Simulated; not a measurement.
## Ti2CuS4: band-structure calculation

The run: band-structure calculation of Ti2CuS4 (Fd-3m, 14 atoms in the cell). Method and program: DFT PBE, scalar-relativistic, plane waves, PAW, spin-polarised.

The structure derives from an entry of the Crystallography Open Database.

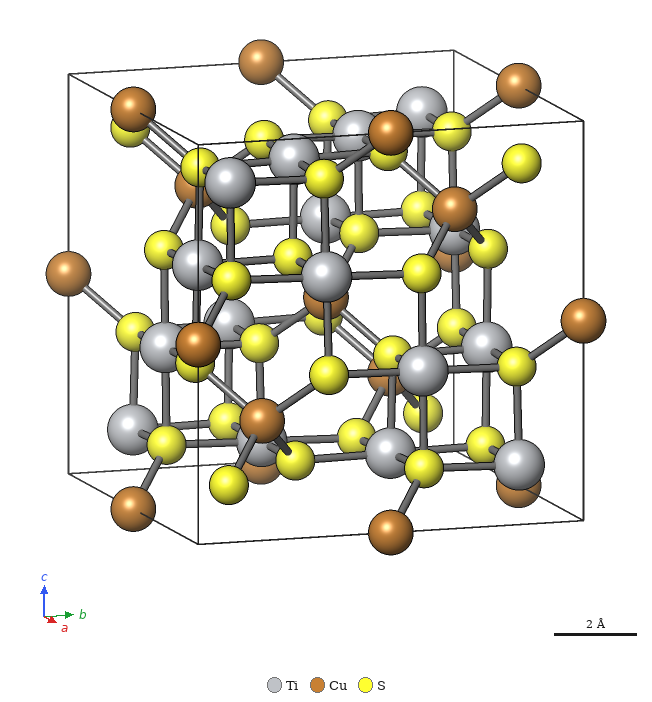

Fig. 1: The input geometry (ball-and-stick view of the cell 4 times as large as that of the calculation, set on its symmetry axes, seen slightly off an axis). Near neighbours in the crystal (not all of them lie inside the picture): Ti has 6 S at 2.46 Å; Cu has 4 S at 2.26 Å; S has 1 Cu at 2.26 Å and 3 Ti at 2.46 Å.

**Results in brief**

| quantity | value |
| --- | --- |
| outcome | converged |
| space group (tolerance 0.01 Å) | Fd-3m (227) |
| electrons treated | 134 |
| free energy | −30481.9622 eV |
| Fermi energy | 9.365 eV |
| gap on the k-point mesh | none (metallic) |
| net moment of the cell | 0.75 μB |
| integrated absolute moment | 0.92 μB |
| pressure | −0.01 GPa |
| largest force (length of the vector) | 0.002 eV/Å |
| hardware | 4 threads of AMD EPYC (Zen 3), 192 GiB of memory available, shared host |
| wall time | 1.8 min (CPU time 7.2 min) |
| peak memory | 2.2 GiB |

Warnings of the run: the state was not tested for a lower one.

**Input**
```yaml
crystal:
  lattice:
    - [0.0, 5.0097730084, 5.0097730084]
    - [5.0097730084, 0.0, 5.0097730084]
    - [5.0097730084, 5.0097730084, 0.0]
  atoms:
    - { symbol: Ti, position: [0.125, 0.125, 0.125], spin: 0.16 }
    - { symbol: Ti, position: [0.625, 0.125, 0.125], spin: 0.16 }
    - { symbol: Ti, position: [0.125, 0.125, 0.625], spin: 0.16 }
    - { symbol: Ti, position: [0.125, 0.625, 0.125], spin: 0.16 }
    - { symbol: Cu, position: [0.75, 0.75, 0.75], spin: 0.05 }
    - { symbol: Cu, position: [0.5, 0.5, 0.5], spin: -0.05 }
    - { symbol: S, position: [0.8799523902, 0.8799523902, 0.8799523902] }
    - { symbol: S, position: [0.8898571706, 0.3700476098, 0.3700476098] }
    - { symbol: S, position: [0.8799523902, 0.8799523902, 0.3601428294] }
    - { symbol: S, position: [0.3700476098, 0.8898571706, 0.3700476098] }
    - { symbol: S, position: [0.3601428294, 0.8799523902, 0.8799523902] }
    - { symbol: S, position: [0.3700476098, 0.3700476098, 0.3700476098] }
    - { symbol: S, position: [0.8799523902, 0.3601428294, 0.8799523902] }
    - { symbol: S, position: [0.3700476098, 0.3700476098, 0.8898571706] }
basis:
  ecutwfc: 420
  ecutrho_ratio: 4
kpoints:
  mp_grid: { grid: [4, 4, 4] }
  band_path:
    path:
      - [[0.0, 0.0, 0.0], [0.5, 0.0, 0.5], [0.625, 0.25, 0.625]]
      - [[0.375, 0.375, 0.75], [0.0, 0.0, 0.0], [0.5, 0.5, 0.5], [0.5, 0.25, 0.75], [0.5, 0.0, 0.5]]
    npoints: 10
hamiltonian:
  xc: pbe
scf:
  occupations: { method: gaussian, width: 0.05 }
  lower_state_search: "off"
  n_extra_bands: 44
output:
  forces: true
  stress: true
  eigenvalues: true
  populations: true
  dos: { projected: true, de: 0.02, nscf_kmesh: { grid: [6, 6, 6] } }
  bader: false
magnetization:
  spin_polarized: true
checkpoint:
  read: start.run
  write: ck
  compress: false
  write_wavefunctions: false
  write_every: 100000
```

Launched with:
```bash
dft run input.yaml --threads 4 --pin off --max-ram 10240MiB --backend cpu --events-out ev --progress --plain --runs-dir out
```

**The program's output**
```
scf.n_extra_bands = 44 over 67 filled bands (N_el = 134.0): the run solves 111 bands
Engine: dft, x86_64-unknown-linux-gnu
Pseudopotentials: kind: paw
Pseudopotential: Ti, paw, valence charge 12, recommended cutoff 420 eV (normal), Ti.paw
Pseudopotential: Cu, paw, valence charge 19, recommended cutoff 420 eV (normal), Cu.paw
Pseudopotential: S, paw, valence charge 6, recommended cutoff 420 eV (normal), S.paw
Functional definition: PBE
  parameter kappa = 0.804
  parameter beta = 0.06672455060314922
  exchange = pbe_x(kappa = kappa, mu = beta*pi^2/3)
  correlation = pbe_c(beta = beta)
Crystal: 14 atoms, lattice volume = 251.469 Å³
Basis set: ecut = 420 eV, 4957 PW (Γ), exchange–correlation on 96×96×96 points (8 copies of the dense FFT grid, shifted against one another)
Bands: 111, of which v1, the nominal top of the filled ones, is band 67 counted from 1 (66 counted from 0)
Symmetry: 24 space group operations
Space group: F-43m (ITA 216), of the structure as read, at distance tolerance 6.3e-5 Å
Magnetic group: BNS 216.74 (UNI 1576), of the structure as read, at distance tolerance 6.3e-5 Å
k-points: 8 of 64 (time reversal used)
Non-local potential: Ti, projectors of the file, l = 0: 3, l = 1: 2, l = 2: 3, l = 3: 1
Non-local potential: Cu, projectors of the file, l = 0: 3, l = 1: 2, l = 2: 3, l = 3: 1
Non-local potential: S, projectors of the file, l = 0: 2, l = 1: 2, l = 2: 2
PAW form: soft (Blöchl's): semilocal exchange-correlation on the pseudo side does not see the compensation charge
PAW one-centre angular grid: Ti, 590 points (default); XC on 64 Gauss nodes
PAW one-centre angular grid: Cu, 590 points (default); XC on 64 Gauss nodes
PAW one-centre angular grid: S, 110 points (default); XC on 64 Gauss nodes
Initial density: read from a saved state, or passed on in memory by an earlier SCF of this step, an earlier step, the calling program or the single point that the run made first
Starting moments: Σ|m| = 0.74 μB on 6 of 14 sites; this step starts from the density that it was given
Initial wavefunctions: pseudopotential atomic-orbital guess
Functional: x = pbe(κ = 0.804, μ = 0.2195149727645171), c = pbe(β = 0.06672455060314922)
iter 1 solved again at ethr=3.99e-7 eV; its pass at ethr=3.10e-3 eV (dr2=5.35e-4 eV) is discarded
SCF iter   1: F=—  HF=-30481.962343 eV  |F-HF|=—  |Δ(HF+E_count)|=         —  Δρ=3.65e-7 (↑3.34e-7 ↓3.65e-7)  dr2=7.34e-10  dr2_m=7.76e-12  M=0.747 μB ∫|m|=0.916 μB  β_m=0.30  ethr=3.99e-7  ⟨swp⟩=5.7  Hψ=12252  notcnv=0
eigensolver tolerance schedule: the retry pair's looser diagonalisation over-reported the residual by 728809.75 of it (diagonalisation noise at an unbounded share of the residual, at the tolerance the schedule requests for it); recorded, not acted on — ethr = c·dr2/N_el stays at c = 1.0e-1
preconditioner: auto → Resta (q_TF=auto, 2.457 Å⁻¹)  ε∞=5.4  [insulator: Δε(μ)=0.108 eV  Ē_g=10.296 eV  σ=0.050 eV  W_gap=0.87  n_scr=58 (ndim 8)  ℏωp=21.7 eV  f_vac=0.015  D(μ)=2.70/eV (n_scr^D=14)  ε∞_Penn≈5.4]
spin=Collinear: Resta preconditioning applied to the charge; magnetization (m = ρ↑ − ρ↓) channel mixes plain (no charge-response kernel on spin).
SCF iter   2: F=—  HF=-30481.962221 eV  |F-HF|=—  |Δ(HF+E_count)|=   1.22e-4  Δρ=1.92e-7 (↑1.92e-7 ↓1.22e-7)  dr2=2.35e-10  dr2_m=7.07e-12  M=0.747 μB ∫|m|=0.916 μB  β_m=0.26  ethr=1.00e-12  ⟨swp⟩=10.3  Hψ=7740  notcnv=0
SCF iter   3: F=-30481.962221 eV  HF=-30481.962221 eV  |F-HF|=1.46e-11  |Δ(HF+E_count)|=  2.55e-11  Δρ=9.34e-8 (↑9.34e-8 ↓8.59e-8)  dr2=3.88e-11  dr2_m=4.66e-12  M=0.747 μB ∫|m|=0.916 μB  ethr=1.00e-12  ⟨swp⟩=1.0  Hψ=3660  notcnv=0
SCF 1 converged in 3 iterations: F = -30481.962221 eV  dr2 = 3.88e-11
  greatest PAW one-centre occupation: 1.000 electrons in one spin orbital (limit 2), on the Cu atom at site 4 (counted from 0), in its partial waves of l = 0
NSCF: frozen V_eff on 62 k-points
NSCF: frozen V_eff on 16 k-points
SCF converged after 3 iterations
Magnetization: 0.7465 μB (67.3733 up, 66.6267 down)
Absolute magnetization: 0.9164 μB (∫|ρ↑−ρ↓|, with the PAW one-centre terms)
Spin contamination: 0.0058 ħ² per cell (⟨S²⟩ above its minimum at these occupations)
Per-site moments (μB) at R_I (Å): [(0.14955884813476714, 1.013210726511671), (0.14955884813476694, 1.013210726511671), (0.14955884813476727, 1.013210726511671), (0.14955884813476653, 1.013210726511671), (-0.007937920689452435, 0.9302868804663863), (-0.007937832738529172, 0.9302868804663863), (-0.006307239473707977, 0.9302868804663863), (-0.00630720766887763, 0.9302868804663863), (-0.006307239473708151, 0.9302868804663863), (-0.006307207668877797, 0.9302868804663863), (-0.0063072394737080355, 0.9302868804663863), (-0.006307207668877732, 0.9302868804663863), (-0.0063072394737082515, 0.9302868804663863), (-0.0063072076688775545, 0.9302868804663863)]
Free energy (F): -30481.962221 eV
Harris-Foulkes:  -30481.962221 eV  (|F-HF|=1.46e-11)
Internal energy: -30481.958844 eV  (E = F + TS)
E sigma→0 (E₀):  -30481.960533 eV
Entropy (-TS):   -0.003377 eV (-0.241 meV/atom)
Fermi energy:    9.364620 eV
--- Per-component energies (eV) ---
  E_band       = -1758.419368
  E_kinetic    = 2546.398431
  E_local      = -16565.904591  (includes V_loc(G=0)·N_el)
  E_nonlocal   = 1040.816095
  E_hartree    = 7137.740074
  E_xc         = -1349.467469
  E_vxc        = -1423.417292  (∫ρ·V_xc dr)
  E_paw        = -12321.270667  (= ΣΔE_a)
  E_vpaw       = -1631.793583  (= ΣTr[D̂ρ^β])
  E_aug_tail   = 0.001000  (compensation charges beyond the density's cutoff)
  E_ewald      = -10970.271717
  E_smearing   = -0.003377  (= −TS)
  E_closure    = -0.000000  (closes the sum)
  Σ components = -30481.962221   (vs F -30481.962221, Δ=0.00e0)
--- Forces (eV/Å), atoms counted from 1 ---
  atom   1  Ti    -0.00000006    -0.00000006    -0.00000006
  atom   2  Ti    -0.00000006     0.00000006     0.00000006
  atom   3  Ti     0.00000006     0.00000006    -0.00000006
  atom   4  Ti     0.00000006    -0.00000006     0.00000006
  atom   5  Cu     0.00000000    -0.00000000    -0.00000000
  atom   6  Cu    -0.00000000     0.00000000     0.00000000
  atom   7  S     -0.00115784    -0.00115784    -0.00115784
  atom   8  S      0.00115784    -0.00115784    -0.00115784
  atom   9  S      0.00115784     0.00115784    -0.00115784
  atom  10  S     -0.00115784     0.00115784    -0.00115784
  atom  11  S     -0.00115784     0.00115784     0.00115784
  atom  12  S      0.00115784     0.00115784     0.00115784
  atom  13  S      0.00115784    -0.00115784     0.00115784
  atom  14  S     -0.00115784    -0.00115784     0.00115784
  max |Σ_I F_I| component: 4.34e-17 eV/Å
--- Stress (GPa, compression-positive) ---
       -0.013126       0.000000       0.000000
       -0.000000      -0.013126       0.000000
       -0.000000       0.000000      -0.013126
  P = ⅓ Tr σ = -0.0131 GPa (-0.131 kbar)
--- Band table (eV; the first three rows and the last of 16) ---
  k-point 0 ↑: bands = ["-103.0802", "-103.0802", "-60.4684", "-60.4684", "-60.4684", "-60.4684", "-60.4684", "-60.4684", "-48.5937", "-48.5863", "-48.5863", "-48.5863", "-24.9695", "-24.8916", "-24.8916", "-24.8916", "-24.8150", "-24.8150", "-24.8096", "-24.8096", "-24.8096", "-24.7853", "-24.7853", "-24.7853", "-5.0671", "-3.6712", "-3.5110", "-3.5110", "-3.5110", "-3.4964", "-3.4964", "-3.4964", "2.4190", "3.2917", "3.3858", "3.3858", "3.3858", "4.2094", "4.2094", "5.1156", "5.1156", "5.1156", "5.4758", "5.4758", "5.4758", "5.5401", "5.5401", "6.1326", "6.1326", "6.1326", "6.8113", "6.8113", "6.9613", "6.9613", "6.9613", "7.0041", "7.0041", "7.0041", "7.0793", "7.0793", "7.7322", "7.7322", "7.7322", "8.4223", "8.7319", "8.7319", "9.0391", "9.0391", "9.0391", "9.5530", "9.5530", "9.5530", "10.3532", "10.3532", "10.3532", "10.5201", "10.5201", "10.5201", "12.3629", "12.3629", "12.4377", "12.4377", "12.4377", "12.7306", "12.8985", "12.8985", "12.8985", "13.7274", "13.7274", "13.7274", "13.8432", "14.2962", "14.2962", "14.2962", "16.1440", "16.4367", "16.4367", "16.4367", "17.0012", "17.0012", "17.5690", "17.5690", "17.6231", "17.6231", "17.6231", "18.9987", "18.9987", "18.9987", "21.1817", "21.1915", "21.5841"]
  k-point 1 ↑: bands = ["-103.0802", "-103.0802", "-60.4684", "-60.4684", "-60.4684", "-60.4684", "-60.4684", "-60.4684", "-48.5929", "-48.5871", "-48.5863", "-48.5863", "-24.9606", "-24.8963", "-24.8895", "-24.8895", "-24.8140", "-24.8138", "-24.8138", "-24.8086", "-24.8086", "-24.7895", "-24.7895", "-24.7853", "-4.9000", "-3.8475", "-3.6337", "-3.5546", "-3.5546", "-3.4827", "-3.4592", "-3.4592", "2.7406", "3.3947", "3.6050", "3.6050", "3.8078", "4.2967", "4.2967", "5.0041", "5.1051", "5.1051", "5.2391", "5.2474", "5.2474", "5.6799", "5.6799", "5.9710", "5.9710", "6.0030", "6.3282", "6.3282", "6.4260", "6.7300", "6.7300", "7.0376", "7.0376", "7.1673", "7.4280", "7.4280", "7.5838", "7.8329", "7.8329", "7.9119", "8.6576", "8.6576", "9.0081", "9.1216", "9.1216", "9.8141", "9.8141", "9.9100", "10.2953", "10.2953", "10.3496", "10.4009", "10.4862", "10.4862", "12.0659", "12.0659", "12.1825", "12.2594", "12.2594", "12.2923", "12.5827", "12.5827", "13.6944", "14.1533", "14.2703", "14.2703", "14.6035", "14.7905", "15.1471", "15.1471", "16.0684", "16.7222", "16.7374", "16.7374", "17.1278", "17.1278", "17.5703", "17.5703", "18.0903", "18.1713", "18.1713", "18.3536", "18.9595", "18.9595", "20.0411", "20.2565", "20.5309"]
  k-point 2 ↑: bands = ["-103.0802", "-103.0802", "-60.4684", "-60.4684", "-60.4684", "-60.4684", "-60.4684", "-60.4684", "-48.5918", "-48.5882", "-48.5863", "-48.5863", "-24.9490", "-24.9036", "-24.8875", "-24.8875", "-24.8185", "-24.8128", "-24.8128", "-24.8057", "-24.8057", "-24.7955", "-24.7955", "-24.7853", "-4.5596", "-4.2754", "-3.6457", "-3.5771", "-3.5771", "-3.4944", "-3.4431", "-3.4431", "3.2346", "3.4822", "3.9319", "3.9319", "4.1555", "4.4272", "4.4272", "4.8322", "4.8322", "4.9055", "5.2358", "5.2358", "5.3426", "5.5601", "5.6186", "5.6186", "5.8351", "5.8351", "5.9066", "6.0730", "6.0730", "6.5799", "6.5799", "7.0078", "7.0078", "7.1771", "7.3458", "7.4885", "7.7513", "7.7513", "7.9708", "7.9708", "8.3681", "8.3681", "9.3144", "9.3144", "9.5886", "9.7331", "10.0379", "10.0379", "10.1783", "10.1783", "10.3076", "10.3450", "10.4681", "10.4681", "11.9453", "11.9608", "11.9608", "12.0428", "12.0434", "12.0434", "12.2938", "12.2938", "14.3204", "14.6464", "14.9423", "15.0150", "15.0150", "15.9408", "15.9408", "16.1892", "16.2288", "16.4531", "16.4531", "16.9510", "17.6066", "17.6117", "17.6117", "18.2707", "18.2707", "18.6884", "18.7673", "18.8913", "18.8913", "19.0691", "19.0691", "19.3909", "19.5379"]
  k-point 7 ↓: bands = ["-103.0918", "-103.0918", "-60.4796", "-60.4796", "-60.4796", "-60.4796", "-60.4796", "-60.4796", "-48.4268", "-48.4268", "-48.4231", "-48.4231", "-24.8050", "-24.8050", "-24.7606", "-24.7606", "-24.6335", "-24.6335", "-24.6242", "-24.6242", "-24.6163", "-24.6163", "-24.6084", "-24.6084", "-4.2258", "-4.2258", "-3.9583", "-3.9583", "-3.4678", "-3.4678", "-3.4109", "-3.4109", "3.8278", "3.8278", "3.8681", "3.8681", "4.5727", "4.5727", "4.7288", "4.7288", "4.7405", "4.7405", "5.1163", "5.1163", "5.2492", "5.2492", "5.4000", "5.4000", "5.8663", "5.8663", "6.2242", "6.2242", "6.5122", "6.5122", "6.6756", "6.6756", "7.1583", "7.1583", "7.3830", "7.3830", "7.4229", "7.4229", "7.7789", "7.7789", "7.9007", "7.9007", "9.7616", "9.7616", "9.8139", "9.8139", "10.3452", "10.3452", "10.3908", "10.3908", "10.7481", "10.7481", "10.8319", "10.8319", "11.5024", "11.5024", "11.6545", "11.6545", "12.1689", "12.1689", "12.2793", "12.2793", "15.6007", "15.6007", "15.9580", "15.9580", "16.4869", "16.4869", "16.6719", "16.6719", "16.8544", "16.8544", "17.2618", "17.2618", "17.3694", "17.3694", "17.4113", "17.4113", "17.8361", "17.8361", "17.9571", "17.9571", "18.2814", "18.2814", "18.3663", "18.3663", "19.6887"]
--- Löwdin populations: 14 sites ---
  site symbol       q [e]    m [muB]
     0     Ti     11.2392     0.2083
     1     Ti     11.2392     0.2083
     2     Ti     11.2392     0.2083
     3     Ti     11.2392     0.2083
     4     Cu     18.3254    -0.0048
     5     Cu     18.3254    -0.0048
     6      S      6.4427    -0.0130
     7      S      6.4427    -0.0130
     8      S      6.4427    -0.0130
     9      S      6.4427    -0.0130
    10      S      6.4427    -0.0130
    11      S      6.4427    -0.0130
    12      S      6.4427    -0.0130
    13      S      6.4427    -0.0130
  spilling = 0.006351 (of n_electrons = 134.000000)
```

**File populations.tsv**
```
# site	symbol	l	j	q_up	q_dn
# orbitals = lowdin
# n_electrons = 134.000000
# spilling = 0.006351
0	Ti	0_3S	-	0.975071	0.975168
0	Ti	0_4S	-	0.280808	0.276898
0	Ti	1_3P	-	2.997890	2.997935
0	Ti	2_3D	-	1.469959	1.265444
1	Ti	0_3S	-	0.975071	0.975168
1	Ti	0_4S	-	0.280808	0.276898
1	Ti	1_3P	-	2.997890	2.997935
1	Ti	2_3D	-	1.469959	1.265444
2	Ti	0_3S	-	0.975071	0.975168
2	Ti	0_4S	-	0.280808	0.276898
2	Ti	1_3P	-	2.997890	2.997935
2	Ti	2_3D	-	1.469959	1.265444
3	Ti	0_3S	-	0.975071	0.975168
3	Ti	0_4S	-	0.280808	0.276898
3	Ti	1_3P	-	2.997890	2.997935
3	Ti	2_3D	-	1.469959	1.265444
4	Cu	0_3S	-	0.998486	0.998486
4	Cu	0_4S	-	0.311379	0.308577
4	Cu	1_3P	-	2.999125	2.999137
4	Cu	2_3D	-	4.851336	4.858896
5	Cu	0_3S	-	0.998486	0.998486
5	Cu	0_4S	-	0.311379	0.308577
5	Cu	1_3P	-	2.999125	2.999137
5	Cu	2_3D	-	4.851336	4.858896
6	S	0_3S	-	0.875290	0.875329
6	S	1_3P	-	2.339534	2.352524
7	S	0_3S	-	0.875290	0.875329
7	S	1_3P	-	2.339534	2.352524
8	S	0_3S	-	0.875290	0.875329
8	S	1_3P	-	2.339534	2.352524
9	S	0_3S	-	0.875290	0.875329
9	S	1_3P	-	2.339534	2.352524
10	S	0_3S	-	0.875290	0.875329
10	S	1_3P	-	2.339534	2.352524
11	S	0_3S	-	0.875290	0.875329
11	S	1_3P	-	2.339534	2.352524
12	S	0_3S	-	0.875290	0.875329
12	S	1_3P	-	2.339534	2.352524
13	S	0_3S	-	0.875290	0.875329
13	S	1_3P	-	2.339534	2.352524
```

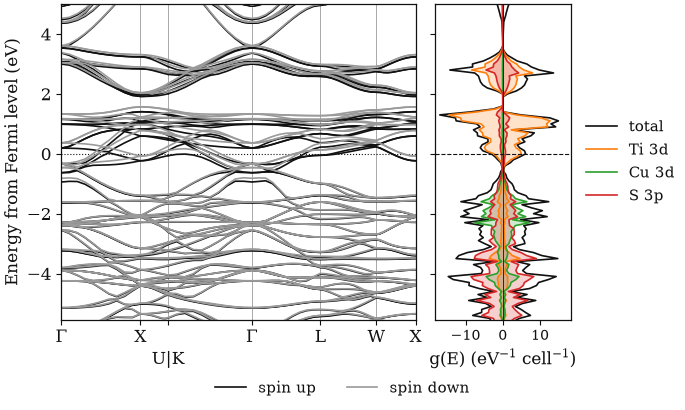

Fig. 2: Band structure along Γ–X–U|K–Γ–L–W–X and density of states (projected on Löwdin-orthogonalised atomic shells), with energies from the Fermi level. Bands cross the Fermi level: a metal at this level of theory.
